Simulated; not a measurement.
# SrO: phonon dispersion

SrO, cubic, space group Fm3̄m (No. 225), a = 5.066 Å. The phonons were computed with LDA in Quantum ESPRESSO and phonopy by finite displacements in a 3 × 3 × 3 supercell, at the computed lattice constants. The density of states is smoothed a little.

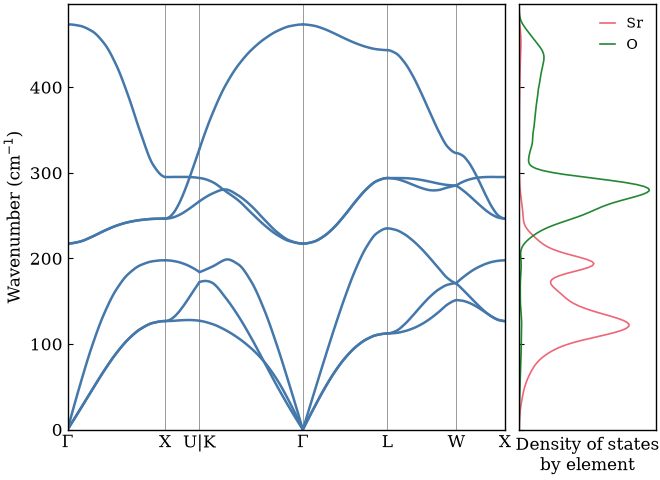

The highest frequency on these lines is 473 cm⁻¹, at Γ. In the lowest 30 % of the frequency range Sr has 96 % of the density of states, in the highest quarter O has 95 %. Half of the modes lie below 226 cm⁻¹. The slopes of the acoustic branches next to Γ give speeds of sound towards X of 2.8 km/s for the two transverse waves and 6.2 km/s for the longitudinal one. Along Γ–X, for example, the two lowest branches coincide: they are the transverse acoustic pair, which reaches 127 cm⁻¹ at X. Close to Γ the long-range electric field of the longitudinal optical vibrations matters: towards X the highest mode starts at 473 cm⁻¹, while without that field no zone-centre mode would lie above 217 cm⁻¹.

Measured cost of this study's runs, whether or not they are used above (LDA, SrO, cutoff 45 Ry), on shared hosts:

| program | run | atoms | k-mesh | supercell | hardware | wall time |
| --- | --- | --- | --- | --- | --- | --- |
| Quantum ESPRESSO's pw.x | SCF | 2 | 6×6×6 | – | 8 MPI ranks of Arm Neoverse V2 | 1.8 s |
| Quantum ESPRESSO's pw.x | cell relaxation | 2 | 8×8×8 | – | 8 MPI ranks of Arm Neoverse V2 | 10 s |
| Quantum ESPRESSO's pw.x | SCF | 2 | 8×8×8 | – | 8 MPI ranks of Arm Neoverse V2 | 3.9 s |
| Quantum ESPRESSO's ph.x | phonons by linear response | 2 | 8×8×8 | – | 8 MPI ranks of Arm Neoverse V2 | 31 s |
| Quantum ESPRESSO's pw.x | SCF | 54 in the unit cell | 2×2×2 | 3×3×3 | 4 MPI ranks of Arm Neoverse V2 | 27 min |

Each time is that of one step. Some steps read the files of earlier runs, which need not all be listed here.

[This study's Quantum ESPRESSO runs used version 7.5.]
